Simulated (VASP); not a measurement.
# The band structure of Mg₂Ge

Mg₂Ge (space group Fm3̄m, No. 225); a = 6.369 Å. The plot shows bands taken from an HSE06 calculation by VASP (a plane-wave cutoff of 360 eV and 4 × 4 × 4 k-points). Dots are the computed points. Zero is the top of the valence band.

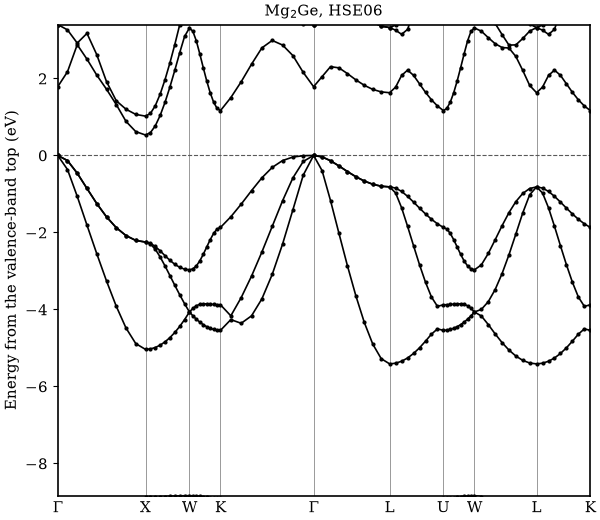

Along this path the valence-band top lies at Γ and the conduction-band bottom at X. That makes an indirect gap of 0.53 eV. Vertical transitions start at 1.78 eV, at Γ. The uppermost set of filled bands, three in number, spans 5.4 eV on these lines. Spin–orbit coupling isn't included.

| point | highest filled (eV) | lowest empty (eV) | difference (eV) |
| --- | --- | --- | --- |
| Γ | 0.00 | 1.78 | 1.78 |
| X | −2.25 | 0.53 | 2.78 |
| W | −2.97 | 3.31 | 6.28 |
| K | −1.87 | 1.16 | 3.04 |
| L | −0.82 | 1.63 | 2.45 |
| U | −1.87 | 1.16 | 3.04 |

Measured cost: 3.5 min on 4 MPI ranks of Intel Xeon Platinum 8559C (Emerald Rapids), shared host (VASP, SCF and bands, HSE06, Mg2Ge, 3 atoms, k-mesh 4×4×4, cutoff 360 eV).
